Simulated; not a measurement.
# Sb monolayer from above and from the side

Sb monolayer; a = 4.068 Å in the plane. The picture shows the structure after relaxing cell and atoms with PBE with D3(BJ) dispersion.

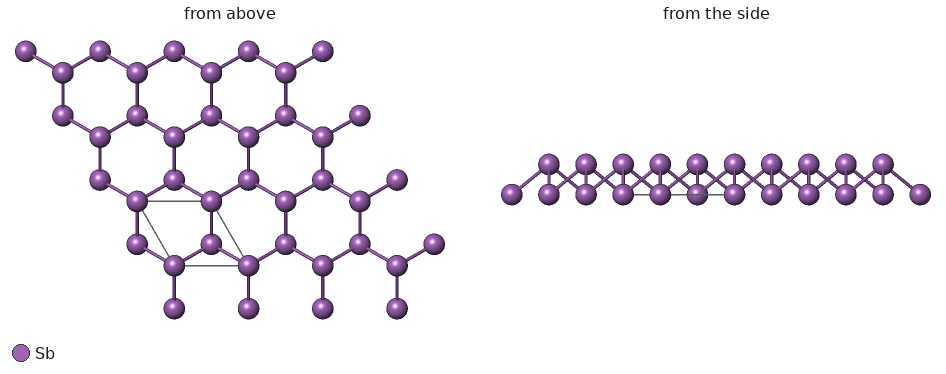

The atoms lie in two planes 1.65 Å apart, so the sheet is buckled. Each Sb has three Sb neighbours, 2.87 Å away.

Run time: 7.4 s on 4 threads of Arm Neoverse V2, shared host (cell relaxation, PBE-D3(BJ), Sb, 2 atoms, k-mesh 9×9×1, cutoff 420 eV).
